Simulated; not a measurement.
## Single-point calculation of C₃H₉NO

- system: C₃H₉NO
- method: RHF-CCSD(T), frozen core/def2-TZVPP

The geometry comes from this level: PBE0-D4/def2-TZVP.

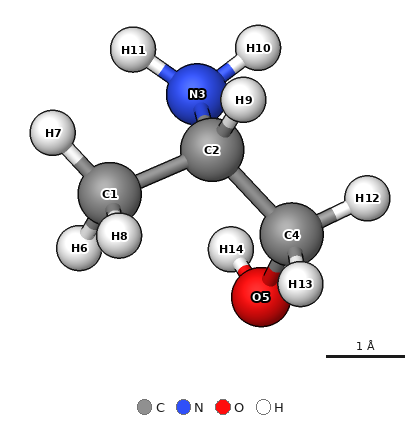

The input geometry (ball-and-stick view, seen at an oblique angle; atoms are numbered from 1 in the order of the input). Bond lengths as drawn: C–C 1.52 to 1.53 Å, C–H 1.09 to 1.10 Å, C–N 1.46 Å, C–O 1.40 Å, H–N 1.01 Å and H–O 0.97 Å.

The input
```yaml
crystal:
  periodic: [false, false, false]
  atoms:
    - {symbol: C, position_ang: [-1.370367, 0.496006, 0.066625]}
    - {symbol: C, position_ang: [-0.201604, -0.445598, -0.150087]}
    - {symbol: N, position_ang: [0.361249, -0.823867, 1.145071]}
    - {symbol: C, position_ang: [0.922523, 0.218092, -0.939682]}
    - {symbol: O, position_ang: [1.494140, 1.277711, -0.218783]}
    - {symbol: H, position_ang: [-1.041570, 1.400112, 0.582306]}
    - {symbol: H, position_ang: [-2.152997, 0.019919, 0.664068]}
    - {symbol: H, position_ang: [-1.810343, 0.787662, -0.888923]}
    - {symbol: H, position_ang: [-0.550803, -1.314991, -0.728584]}
    - {symbol: H, position_ang: [0.963920, -1.633352, 1.060848]}
    - {symbol: H, position_ang: [-0.365794, -1.051043, 1.810284]}
    - {symbol: H, position_ang: [1.681371, -0.541349, -1.189497]}
    - {symbol: H, position_ang: [0.537814, 0.618706, -1.881574]}
    - {symbol: H, position_ang: [1.519561, 0.962893, 0.696827]}
basis:
  gaussian: {orbitals: def2-TZVPP}
correlation: {method: ccsd_t}
output: {orbitals: {seedname: orbitals}}
```

Hardware: 4 threads of Arm Neoverse V2, 23 GiB of memory available, shared host.

Run as:
```bash
dft run in.yaml --threads 4 --pin off --events-out ev --progress --plain --max-ram 10444MiB
```

Output
```
Functional definition: HF
  name "HF"
  cite "Fock, Z. Phys. 61, 126 (1930) doi:10.1007/BF01340294"
  parent pbe
  exchange = exact_x
  correlation = 0
1659 factors; integrals over basis functions are off by at most 1.0e-3 eV
mean field evaluation 1: about -6750.3155 eV, gradient 4.5e1 eV
mean field evaluation 2: about -6750.5640 eV, gradient 4.5e1 eV
mean field evaluation 4: about -6755.1380 eV, gradient 4.6e0 eV
mean field evaluation 8: about -6755.2024 eV, gradient 2.7e-1 eV
mean field evaluation 16: about -6750.3151 eV, gradient 4.5e1 eV
mean field -6755.20270330 eV, -248.2491205056 hartree, gradient 1.6e-6 eV, S^2 0.000000; 0 other end points of the search recorded, 0 dependent functions left out
5 core orbitals not correlated: weight in the atoms' cores, before any rotation towards them, 1.000 or more for the frozen orbitals, at most 0.000 for the correlated occupied ones
reference -6755.20270330 eV, -248.2491205056 hartree; 16, 16 occupied and 260, 260 virtual orbitals, 1659 factors
second order -26.85348998 eV of doubles, -0.00000000 eV of singles
cycle   1  -27.27710452 eV  change   -4.2e-1 eV  update   9.6e-2
cycle   2  -27.87358029 eV  change   -6.0e-1 eV  update   2.6e-2
cycle   3  -27.98498362 eV  change   -1.1e-1 eV  update   1.2e-2
cycle   4  -27.97829562 eV  change    6.7e-3 eV  update   2.6e-3
cycle   5  -27.97846500 eV  change   -1.7e-4 eV  update   1.1e-3
cycle   6  -27.97904260 eV  change   -5.8e-4 eV  update   3.3e-4
cycle   7  -27.97890728 eV  change    1.4e-4 eV  update   1.4e-4
cycle   8  -27.97884808 eV  change    5.9e-5 eV  update   4.2e-5
cycle   9  -27.97884855 eV  change   -4.7e-7 eV  update   1.6e-5
```

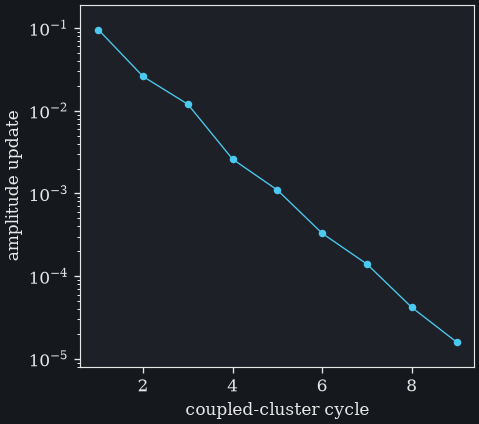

Convergence of the coupled-cluster equations: amplitude update against the coupled-cluster cycle. The residual falls at every step.

```
perturbative correction -1.06763997 eV, -0.0392350452 hartree
Total energy: -6784.24919183 eV, -249.3165592705 hartree
```

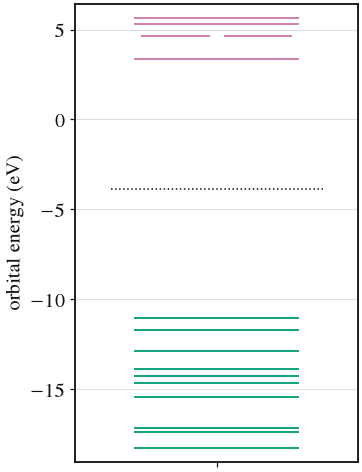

Orbital energies near the frontier; the dotted line parts filled from empty levels, and levels within 0.02 eV of each other stand side by side. Highest filled −11.03 eV, lowest empty 3.33 eV, 14.36 eV apart.

Results in brief

| quantity | value |
| --- | --- |
| outcome | converged |
| total energy | −6784.2492 eV |
| mean-field energy | −6755.2027 eV |
| CCSD correlation | −27.9788 eV |
| (T) correction | −1.0676 eV |
| T1 diagnostic | 0.010 |
| SCF solution under orbital rotations | stable |
| HOMO | −11.03 eV |
| LUMO | 3.33 eV |
| wall time | 5.1 min (CPU time 20 min) |
| peak memory | 8.8 GiB |
